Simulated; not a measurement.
InP: single-point calculation

InP (2 atoms in the cell), computed with DFT r2SCAN, scalar-relativistic, plane waves, PAW, no spin polarisation.

The structure derives from an entry of the Crystallography Open Database. It belongs to a series of runs on one base structure; here: volume 26.150 Å³/atom. Figures and captions count atoms from 1; the log counts them from 0 in places.

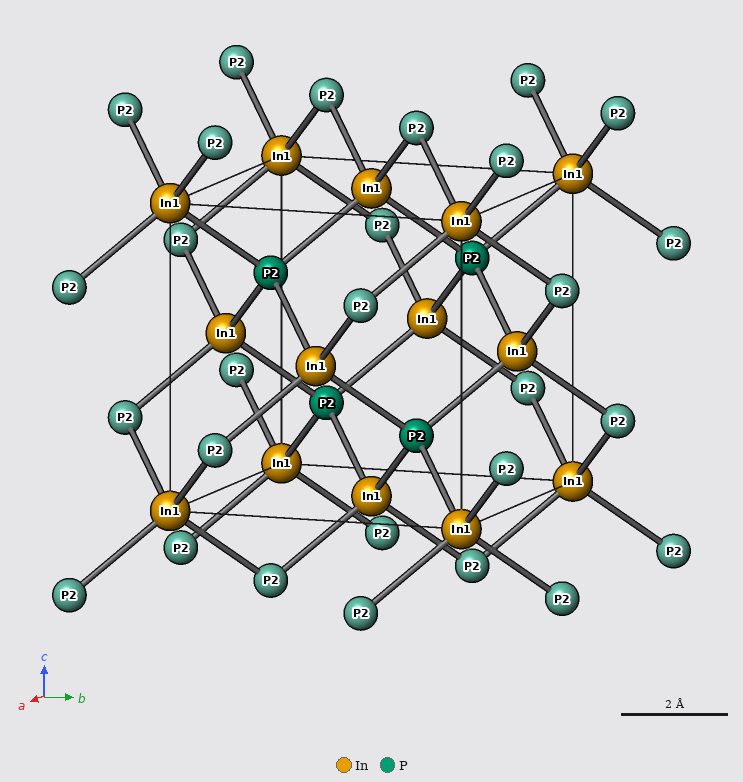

Figure 1. The structure (ball-and-stick view of the cell 4 times as large as that of the calculation, set on its symmetry axes, seen slightly off an axis; neighbours outside the cell are drawn fainter; atoms are numbered from 1 in the order of the input). An atom can appear more than once, as a periodic image. Near neighbours in the periodic cell (some may lie outside the picture): In has 4 P at 2.57 Å; P has 4 In at 2.57 Å.

**Input**
```yaml
crystal:
  lattice:
    - [0.0, 2.9681886154, 2.9681886154]
    - [2.9681886154, 0.0, 2.9681886154]
    - [2.9681886154, 2.9681886154, 0.0]
  atoms:
    - { symbol: In, position: [0.0, 0.0, 0.0] }
    - { symbol: P, position: [0.75, 0.75, 0.75] }
basis:
  ecutwfc: 500
  ecutrho_ratio: 4
kpoints:
  mp_grid: { grid: [10, 10, 10] }
hamiltonian:
  xc: r2scan
scf:
  occupations: { method: gaussian, width: 0.05 }
output:
  forces: true
  stress: true
  eigenvalues: true
```

Run as:
```bash
dft run input.yaml --threads 4 --pin off --max-ram 7168MiB --backend cpu --events-out ev --progress --plain --runs-dir out
```

**The program's output**
```
Engine: dft, aarch64-unknown-linux-gnu
Pseudopotentials: kind: paw
Pseudopotential: In, paw, valence charge 13, recommended cutoff 500 eV (meta_gga), In.paw
Pseudopotential: P, paw, valence charge 5, recommended cutoff 500 eV (meta_gga), P.paw
Functional definition: r2SCAN
  parameter k0 = 0.174
  parameter k1 = 0.065
  parameter a1 = 4.9479
  exchange = r2scan_x(k0 = k0, k1 = k1, a1 = a1)
  correlation = r2scan_c
Crystal: 2 atoms, lattice volume = 52.300 Å³
Basis set: ecut = 500 eV, 1363 PW (Γ), exchange–correlation on 128×128×128 points (64 copies of the dense FFT grid, shifted against one another)
Bands: 13, of which v1, the nominal top of the filled ones, is band 9 counted from 1 (8 counted from 0)
Symmetry: 24 space group operations
Space group: F-43m (ITA 216), of the structure as read, at distance tolerance 3.7e-5 Å
k-points: 47 of 1000 (time reversal used)
Non-local potential: In, projectors of the file, l = 0: 2, l = 1: 2, l = 2: 2, l = 3: 2
Non-local potential: P, projectors of the file, l = 0: 2, l = 1: 2, l = 2: 2
PAW form: soft (Blöchl's): semilocal exchange-correlation on the pseudo side does not see the compensation charge
PAW frozen core: In, regenerated for the run's functional (the file was generated under x = pbe(κ = 0.804, μ = 0.2195149727645171), c = pbe(β = 0.06672455060314922))
PAW frozen core: P, regenerated for the run's functional (the file was generated under x = pbe(κ = 0.804, μ = 0.2195149727645171), c = pbe(β = 0.06672455060314922))
PAW one-centre angular grid: In, 590 points (default); XC on 289 of its mesh's 2783 points in the sphere
PAW one-centre angular grid: P, 302 points (default); XC on 160 Gauss nodes
Initial density: superposition of atomic densities (neutral atoms: chi_scale 0, normalization atom), corrected by the library's trained network
Initial wavefunctions: pseudopotential atomic-orbital guess
Functional: x = r2scan, c = r2scan; τ floored in thin density (d = 2e-4 eV/Å³)
SCF iter   1: F=—  HF=-6371.730949 eV  |F-HF|=—  |Δ(HF+E_count)|=         —  Δρ=6.81e-3  dr2=1.88e-2  dr2_τ=9.71e-3  ethr=1.77e-3  ⟨swp⟩=6.1  Hψ=4175  notcnv=0
preconditioner: auto → none  [insulator: Δε(μ)=0.882 eV  Ē_g=15.401 eV  σ=0.050 eV  W_gap=1.00  n_scr=14 (ndim 8)  ℏωp=21.8 eV  f_vac=0.026  D(μ)=0.00/eV (n_scr^D=0)  ε∞_Penn≈3.0]
SCF iter   2: F=—  HF=-6371.736855 eV  |F-HF|=—  |Δ(HF+E_count)|=   5.91e-3  Δρ=1.80e-3  dr2=2.06e-3  dr2_τ=1.18e-4  ethr=1.05e-4  ⟨swp⟩=2.3  Hψ=1614  notcnv=0
SCF iter   3: F=—  HF=-6371.736820 eV  |F-HF|=—  |Δ(HF+E_count)|=   3.50e-5  Δρ=1.07e-3  dr2=3.69e-4  dr2_τ=1.11e-5  ethr=1.14e-5  ⟨swp⟩=3.0  Hψ=1048  notcnv=0
SCF iter   4: F=—  HF=-6371.736910 eV  |F-HF|=—  |Δ(HF+E_count)|=   8.97e-5  Δρ=4.37e-4  dr2=6.11e-5  dr2_τ=1.08e-6  ethr=2.05e-6  ⟨swp⟩=1.7  Hψ=700  notcnv=0
SCF iter   5: F=—  HF=-6371.736916 eV  |F-HF|=—  |Δ(HF+E_count)|=   6.40e-6  Δρ=7.89e-5  dr2=1.92e-6  dr2_τ=4.43e-8  ethr=3.39e-7  ⟨swp⟩=2.2  Hψ=991  notcnv=0
SCF iter   6: F=-6371.736917 eV  HF=-6371.736917 eV  |F-HF|=1.41e-8  |Δ(HF+E_count)|=   5.68e-7  Δρ=1.16e-5  dr2=4.65e-8  dr2_τ=1.29e-9  ethr=5.56e-10  ⟨swp⟩=5.3  Hψ=3493  notcnv=0
SCF 1 converged in 6 iterations: F = -6371.736917 eV  dr2 = 4.65e-8
  greatest PAW one-centre occupation: 0.981 electrons in one spin orbital (limit 2), on the In atom at site 0 (counted from 0), in its partial waves of l = 2
SCF converged after 6 iterations
Free energy (F): -6371.736917 eV
Harris-Foulkes:  -6371.736917 eV  (|F-HF|=1.41e-8)
Internal energy: -6371.736917 eV  (E = F + TS)
E sigma→0 (E₀):  -6371.736917 eV
Fermi energy:    6.810311 eV
--- Per-component energies (eV) ---
  E_band       = -68.721141
  E_kinetic    = 312.171021
  E_local      = -1422.706357  (includes V_loc(G=0)·N_el)
  E_nonlocal   = 401.454154
  E_hartree    = 561.569725
  E_xc         = -258.532155
  E_vxc        = -170.589150  (∫ρ·V_xc dr)
  E_paw        = -4761.359690  (= ΣΔE_a)
  E_vpaw       = -322.392145  (= ΣTr[D̂ρ^β])
  E_aug_tail   = 0.000008  (compensation charges beyond the density's cutoff)
  E_vtau       = 10.205089  (kinetic-family band-sum trace: ∫τ·v_τ [+ j·A + Jᵃ·Aᵃ] dr)
  E_ewald      = -1205.208326
  E_core_change = 0.874704  (= ΣΔE_core)
  E_smearing   = -0.000000  (= −TS)
  E_closure    = 0.000000  (closes the sum)
  Σ components = -6371.736917   (vs F -6371.736917, Δ=0.00e0)
--- Forces (eV/Å), atoms counted from 1 ---
  atom   1  In    -0.00000000     0.00000000     0.00000000
  atom   2  P      0.00000000    -0.00000000    -0.00000000
  max |Σ_I F_I| component: 4.16e-17 eV/Å
--- Stress (GPa, compression-positive) ---
       -0.984487       0.000000      -0.000000
        0.000000      -0.984487       0.000000
       -0.000000       0.000000      -0.984487
  P = ⅓ Tr σ = -0.9845 GPa (-9.845 kbar)
--- Band table (eV; the first three rows and the last of 47) ---
  k-point 0: bands = ["-8.2974", "-8.2974", "-8.2974", "-8.1489", "-8.1489", "-5.3970", "6.3382", "6.3382", "6.3382", "7.2795", "10.7632", "10.7632", "10.7632"]
  k-point 1: bands = ["-8.3091", "-8.2928", "-8.2928", "-8.1488", "-8.1488", "-5.2833", "5.2222", "6.2188", "6.2188", "8.0426", "10.8186", "10.9481", "10.9481"]
  k-point 2: bands = ["-8.3386", "-8.2816", "-8.2816", "-8.1477", "-8.1477", "-4.9576", "3.6783", "5.9449", "5.9449", "8.4189", "11.3209", "11.3209", "11.4308"]
  k-point 46: bands = ["-8.4476", "-8.2348", "-8.2058", "-8.1703", "-8.1318", "-3.0280", "0.7690", "3.4938", "3.5538", "10.4151", "10.6272", "12.8477", "13.2904"]
```

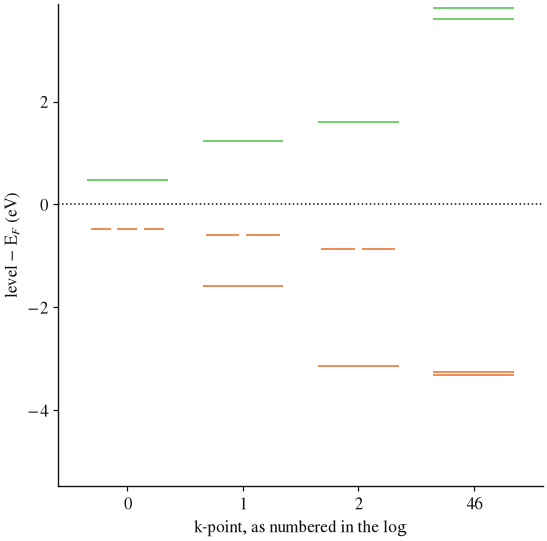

Figure 2. Kohn–Sham levels near the Fermi level (dotted) at the few k-points that the log prints; levels within 0.02 eV of each other stand side by side. Among these points the highest filled and lowest empty levels are 0.94 eV apart, which is the gap on the mesh.

**Key numbers**

- outcome: converged
- space group (tolerance 0.01 Å): F-43m (216)
- electrons treated: 18
- free energy: −6371.7369 eV
- Fermi energy: 6.810 eV
- gap on the k-point mesh: 0.94 eV
- pressure: −0.98 GPa
- largest force (length of the vector): under 0.001 eV/Å
- hardware: 4 threads of Arm Neoverse V2, 24 GiB of memory available, shared host
- wall time: 2.4 s (CPU time 8.8 s)
- peak memory: 0.51 GiB
